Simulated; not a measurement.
# Lu_Zn in ZnO (P6_3mc), charge −1, part 2 of 2

How does the lattice of ZnO (P6_3mc) respond to Lu_Zn at charge −1, and which states lie at the filling edge? The model is a cell of 72 host atoms with 1 Zn taken out and 1 Lu put in.

Plane-wave PAW DFT, r2SCAN; relaxation and single points of a defect supercell at fixed charge in a uniform background.

So far: The starting structure; Geometry, r2SCAN.

### 2. Geometry, r2SCAN (continued)

Level of this step: plane-wave PAW DFT, r2SCAN; relaxation of all atoms of a defect supercell at fixed charge in a uniform background; PAW set soft_1.

Step by step:

| step | energy less that of the first step (eV) | largest force component (eV/Å) |
| --- | --- | --- |
| 1 | 0.0000 | 1.4849 |
| 2 | -1.0602 | 0.7988 |
| 3 | -1.5993 | 0.0883 |
| 4 | -1.5968 | 0.2016 |
| 5 | -1.6015 | 0.0284 |
| 6 | -1.6020 | 0.0044 |

Relaxation step 4 was tried and not accepted.

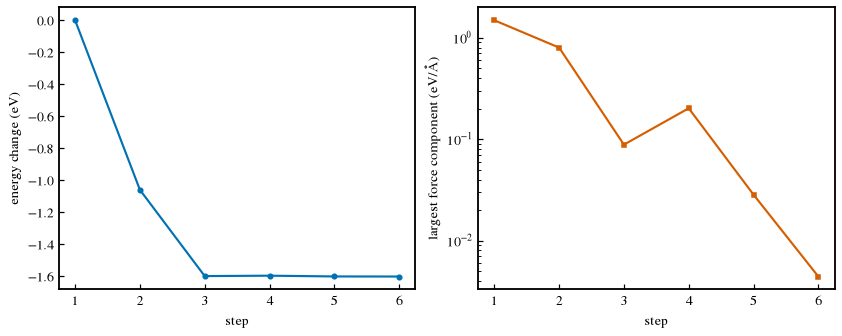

Energy and largest force along the relaxation.

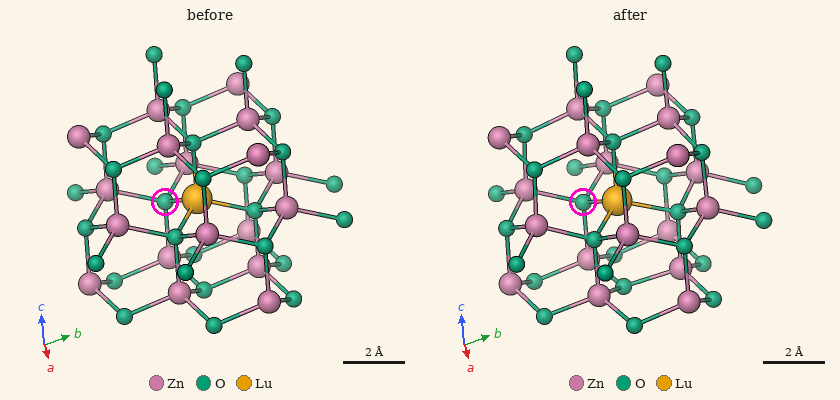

Before and after: the atoms that start within 5 Å of the centre. O11, which moves most, is ringed if it is among them.

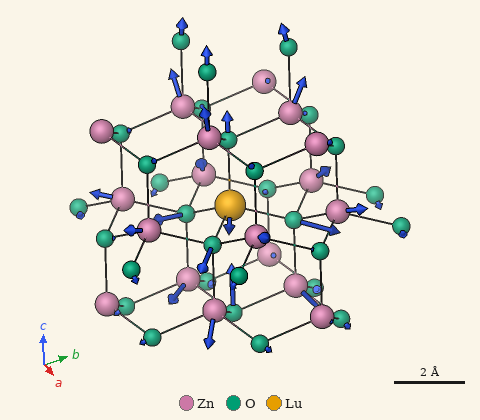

Displacements in the relaxation from the typed sites near the centre, exaggerated, the mean shift taken out; the longest in the cell stands for 0.12 Å.

The atoms that moved most (Å, from the sites as typed, ahead of the random displacement, the mean shift of all atoms taken out):

| atom | dx | dy | dz | length |
| --- | --- | --- | --- | --- |
| O11 | -0.100 | -0.060 | -0.041 | 0.124 |
| O35 | 0.103 | -0.056 | -0.036 | 0.123 |
| O36 | -0.003 | 0.000 | 0.122 | 0.122 |
| O43 | 0.005 | 0.112 | -0.041 | 0.119 |
| Zn9 | -0.059 | -0.031 | -0.071 | 0.097 |
| Zn41 | -0.002 | 0.064 | -0.072 | 0.096 |
| Zn33 | 0.054 | -0.030 | -0.069 | 0.093 |
| Zn37 | 0.028 | -0.016 | 0.077 | 0.084 |

The largest force component ends at 0.0044 eV/Å, within the tolerance of 0.02 eV/Å. The energy fell by 1.60 eV, counted from the randomly displaced start.

Neighbours of Lu38 at the end:

| atom | distance (Å) |
| --- | --- |
| O11 | 2.075 |
| O43 | 2.077 |
| O35 | 2.077 |
| O40 | 2.094 |
| O36 | 3.061 |
| Zn33 | 3.256 |
| Zn9 | 3.259 |
| Zn41 | 3.262 |
| Zn14 | 3.292 |
| Zn46 | 3.294 |
| Zn6 | 3.297 |
| Zn30 | 3.298 |
| Zn70 | 3.304 |
| Zn62 | 3.305 |

### 3. Levels and charges at this geometry

Defect states can disperse in a cell of this size, so the energy is taken again at a 2×2×2 shifted mesh, on the relaxed structure. This run also reports how far each state near the gap is spread.

The sampling is now a 2×2×2 shifted mesh.

The input, qm1.point/input.yaml:

```yaml
crystal:
  checkpoint: "../qm1.relax.run"
  host: checkpoint
total_charge: -1
basis:
  ecutwfc: 500
  xc_grid: 2
hamiltonian:
  xc: r2scan
  pseudopotentials: { kind: paw, paw: { folder: soft_1 } }
kpoints:
  mp_grid: { grid: [2, 2, 2], shift: [0.5, 0.5, 0.5] }
scf:
  occupations: { method: fermi_dirac, width: 0.01 }
  max_iter: 100
output:
  forces: true
  eigenvalues: true
  charged_corrections:
    epsilon: [5.3, 5.3, 5.34]
    static_epsilon: [10.07, 10.07, 10.93]
    defect_position: [0.444444, 0.555556, 0.500209]
  eigenstates: { localisation: true }
  populations: true
  band_densities: [{ bands: [v1, v1] }, { bands: [c1, c1] }]
  write_density: true
  write_potential: true
  volumetric_format: npy
checkpoint:
  read: "../qm1.relax.run"
  write: "../qm1.point.run"
  compress: false
  write_wavefunctions: false
  write_every: 100000
```

Run with:

```console
$ dft run input.yaml --threads 4 --pin off --max-ram 15073MiB --backend cpu --events-out ev --progress --plain --runs-dir out
```

Numbers of over 12 decimals in the logs are rounded to 6 here.

Log:

```text
[...]
crystal.checkpoint: the structure is that of <dir>, a `relax` run, at its step 6: its result, under r2scan at a charge of -1 e; 72 atoms read, 0 with a starting moment; crystal.structure_sha256 for this input is
Lu: projections on atomic orbitals take those of the free atom [Kr 4d10] 4f14 5s2 5p6 5d1 6s2, of charge +0.00 (hamiltonian.pseudopotentials.projection_atoms); the dataset's partial waves leave at most 4.6e-5 of an orbital's norm unspanned inside its sphere
[...]
Crystal: 72 atoms, lattice volume = 850.248 Å³
Basis set: ecut = 500 eV, 21561 PW (Γ), exchange–correlation on 144×144×160 points (8 copies of the dense FFT grid, shifted against one another)
Bands: 403, of which v1, the nominal top of the filled ones, is band 331 counted from 1 (330 counted from 0)
Symmetry: 1 space group operations
[...]
k-points: 4 of 8 (time reversal used)
[...]
Stability of the state it starts from, as read at its close in the unpolarized treatment: not read negative (Ritz values of 1 − χ₀K, real part plus size of imaginary part, from 1.0 to 1.3, by its mixing steps under no symmetry)
[...]
SCF iter   7: F=-151629.920308 eV  HF=-151629.920308 eV  |F-HF|=1.63e-8  |Δ(HF+E_count)|=   2.84e-7  Δρ=3.03e-6  dr2=7.40e-8  dr2_τ=4.68e-9  ethr=1.51e-11  ⟨swp⟩=13.0  Hψ=16782  notcnv=0
SCF 1 converged in 7 iterations: F = -151629.920308 eV  dr2 = 7.40e-8
[...]
SCF converged after 7 iterations
Free energy (F): -151629.920308 eV
[...]
Internal energy: -151629.920308 eV  (E = F + TS)
E sigma→0 (E₀):  -151629.920308 eV
Fermi energy:    10.207742 eV
[...]
--- Forces (eV/Å), atoms counted from 1 ---
  atom   1  Zn    -0.00998397     0.00410126     0.00145633
  atom   2  Zn     0.01015118    -0.00487683     0.00475714
  [... 8 atoms left out ...]
  atom  11  O      0.00848790    -0.00998973     0.01037498
  [... 1 atom left out ...]
  atom  13  Zn    -0.00332495     0.00596680     0.01207794
  [... 21 atoms left out ...]
  atom  35  O     -0.02180713    -0.00589245    -0.01111988
  atom  36  O      0.01246722     0.00135835     0.01011906
  atom  37  Zn    -0.00676818     0.00271971     0.00303980
  atom  38  Lu     0.02959301     0.02488554    -0.01313074
  [... 1 atom left out ...]
  atom  40  O      0.00261845     0.00363861    -0.00694271
  [... 2 atoms left out ...]
  atom  43  O     -0.00243536    -0.00689521     0.02021013
  [... 1 atom left out ...]
  atom  45  Zn    -0.00401090    -0.00121839     0.00631233
  atom  46  Zn     0.00617229     0.01175891     0.00780981
  [... 26 atoms left out ...]
  max |Σ_I F_I| component: 2.13e-2 eV/Å
[...]
F Makov-Payne    = n/a  (the rows are of the electrons' constant alone; dft place-levels tells what screens the charge)
[...]
--- Band table (eV) ---
[...]
[... further k-points left out ...]
--- Löwdin populations: 72 sites ---
  site symbol       q [e]
     0     Zn     10.5460
     1     Zn     10.5486
  [... 8 atoms left out ...]
    10      O      7.1029
  [... 1 atom left out ...]
    12     Zn     10.5442
  [... 21 atoms left out ...]
    34      O      7.1036
    35      O      7.2959
    36     Zn     10.5431
    37     Lu     24.2136
  [... 1 atom left out ...]
    39      O      7.1058
  [... 2 atoms left out ...]
    42      O      7.1029
  [... 1 atom left out ...]
    44     Zn     10.5444
    45     Zn     10.5398
  [... 26 atoms left out ...]
  spilling = 0.008893 (of n_electrons = 662.000000)
--- Band densities, each state counted as filled ---
  window                                       electrons  max residual (eV)  cut levels
  bands: [v1, v1]                               2.000000             1.9e-9           0
  bands: [c1, c1]                               2.000000             2.3e-4           0
```

Run time: 3.6 min. Hardware: 4 threads of Arm Neoverse V2, shared host; peak memory 7.5 GiB; 14 min of CPU time.

Under r2SCAN at a 2×2×2 shifted mesh the largest force component on this structure is 0.03 eV/Å.

From eigenstates.tsv, first k-point; energies on the run's zero. The participation number counts the atoms that a state is spread over, of 72; bands count from 0.

| spin | band | energy (eV) | occupation | participation | largest share on | share |
| --- | --- | --- | --- | --- | --- | --- |
| both | 325 | 6.811 | 2.00 | 54.7 | O15 | 0.04 |
| both | 326 | 6.825 | 2.00 | 50.2 | O63 | 0.03 |
| both | 327 | 6.832 | 2.00 | 53.3 | O44 | 0.04 |
| both | 328 | 6.966 | 2.00 | 55.7 | O51 | 0.03 |
| both | 329 | 7.043 | 2.00 | 52.6 | O55 | 0.04 |
| both | 330 | 9.830 | 2.00 | 71.0 | O48 | 0.02 |
| both | 331 | 10.703 | 0.00 | 59.0 | Zn22 | 0.03 |
| both | 332 | 10.723 | 0.00 | 59.3 | Zn13 | 0.02 |
| both | 333 | 10.997 | 0.00 | 70.1 | O64 | 0.02 |
| both | 334 | 11.619 | 0.00 | 57.3 | O3 | 0.03 |
| both | 335 | 11.647 | 0.00 | 57.9 | O52 | 0.03 |

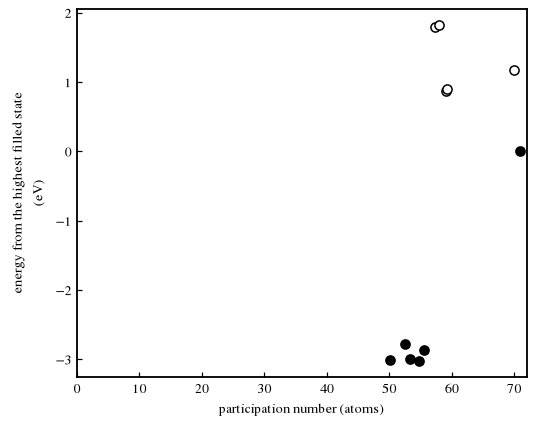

States next to the filling edge at the first k-point: energy against spread. Filled marks are occupied, open marks empty.

Under r2SCAN at the first k-point of a 2×2×2 shifted mesh, the highest filled state is spread over 71 of 72 atoms, and the lowest empty one, 0.87 eV above it, is spread over 59 of 72 atoms.

Löwdin populations of the atoms near the centre, and their excess over far atoms of the same element, which can also hold differences between inequivalent host sites (the log counts sites from 0):

| atom | distance from the centre (Å) | electrons | excess |
| --- | --- | --- | --- |
| Lu38 | 0.05 | 24.214 | - |
| O40 | 2.04 | 7.106 | -0.221 |
| O43 | 2.09 | 7.103 | -0.224 |
| O35 | 2.09 | 7.104 | -0.223 |
| O11 | 2.10 | 7.103 | -0.224 |
| O36 | 3.11 | 7.296 | -0.031 |
| Zn37 | 3.29 | 10.543 | -0.007 |
| Zn45 | 3.29 | 10.544 | -0.005 |

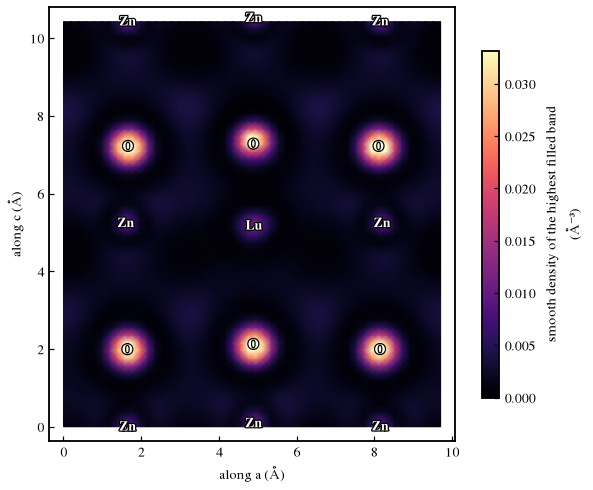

Smooth density of the highest filled band in the ac plane at fractional y = 0.556, through the centre, with atoms of Zn and O and Lu within 0.45 Å of it.

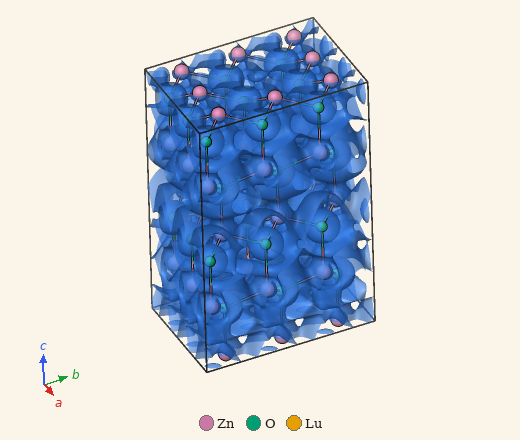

Surface of smooth density of the highest filled band = 0.002 Å⁻³, which holds about 70 % of the integral of its size.

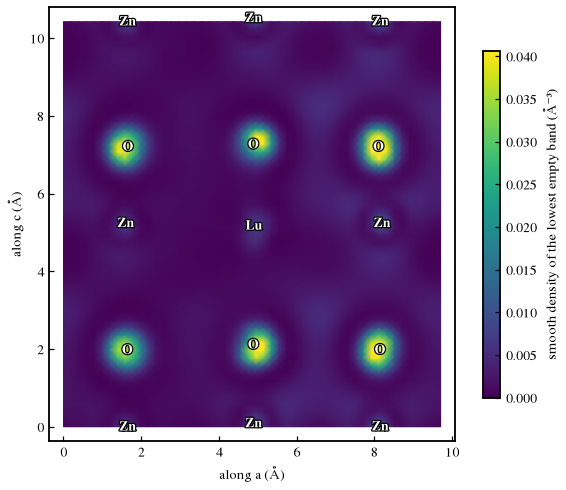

Smooth density of the lowest empty band in the ac plane at fractional y = 0.556, through the centre, with atoms of Zn and O and Lu within 0.45 Å of it.

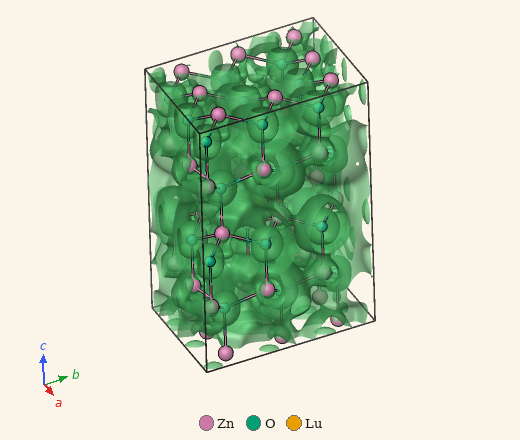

Surface of smooth density of the lowest empty band = 0.002 Å⁻³, which holds about 70 % of the integral of its size.

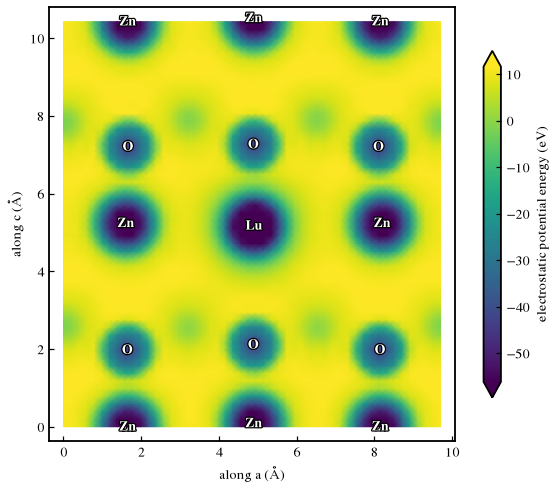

Electrostatic potential energy in the ac plane at fractional y = 0.556, through the centre, with atoms of Zn and O and Lu within 0.45 Å of it. With pseudopotentials it is smooth inside the atoms' cores, unlike the true potential.

From the caveats of place-levels on the r2SCAN run of this state at a 2×2×2 shifted mesh, each cut to its opening words:

- charge −1: it parts from the run at its places by a charge that spreads by about 3.7 Å along one vector (1.5 Å or more is wide), by its potential at epsilon [5.3, 5.3, [...]
- charge −1: a band-filling correction moves a carrier to the host's band edge, which changes its energy by -1.985 eV
- charge −1: its alignment with the host at atomic sites is doubtful: the mean over the far sites moves by -0.0848 eV from their farther parts to their nearer, more than [...]
- charge −1: its displacements don't fall off away from the defect: farther atoms stand 0.017 Å off the host's places

### 4. What came out

```yaml
charge: −1
total_moment: none, the run has no spin polarisation
energy_gained_in_the_first_finished_relaxation_of_this_state_as_set_up: 1.60 eV, from the randomly displaced start
largest_displacement_from_the_ideal_sites: 0.12 Å
neighbours_of_lu38: O 2.08, O 2.08, O 2.08, O 2.09, O 3.06, Zn 3.26, Zn 3.26, Zn 3.26, Zn 3.29, Zn 3.29, Zn 3.30, Zn 3.30, Zn 3.30, Zn 3.30 Å
move_of_lu38_off_its_site: 0.05 Å
highest_filled_state_at_the_first_k_point: spread over 71 of 72 atoms
lowest_empty_state_at_the_first_k_point: 0.87 eV above it, spread over 59 of 72 atoms
```

At charge −1 the cell relaxes by 1.60 eV from its start (a figure that depends in part on that start) in its first finished relaxation; after the last one (r2SCAN) atoms stand up to 0.12 Å from the ideal sites; at the first k-point the highest filled state is spread over 71 of 72 atoms and the lowest empty one lies 0.87 eV above it. place-levels (r2SCAN) holds charge −1 at 0 μB (lowest) and 2 μB (1.07 eV over the lowest), and puts (0/−1) at 1.26 eV (with band filling) above the valence top, with a gap of 1.23 eV. The energy fell by 1.602 eV from the randomly displaced start; against the sites as typed, O11 ends farthest off, by 0.12 Å, once the mean shift is taken out. Against a neutral run at the same places, place-levels reads the difference in charge as wide (3.72 Å where it is widest against the cell, wide from 1.46 Å); the carrier so read can be that of either run. Under r2SCAN at a 2×2×2 shifted mesh, the place-levels run that reads this state adds a band-filling term of -1.99 eV, which it does where it finds carriers beyond a band edge of the host. What this leaves open: r2SCAN makes the gap too small and tends to spread out bound carriers; spin–orbit coupling, which can matter with heavy atoms, is left out.

[Logs are printed without paths, hosts, clocks, repeated set-up lines and the standing remarks that a program may print on its own settings, such as how far it seeks lower states.]

[Hosts, paths, dates, database ids (printed as entryN), source tags and the programs' standing remarks are cut or masked in the printed files.]

[A defect's name tells the site on which it was built; relaxed atoms can leave that site.]

[For some hosts the program warned that the k-mesh of the response run may be too coarse for force constants and the static dielectric constant; such warnings are not shown here.]
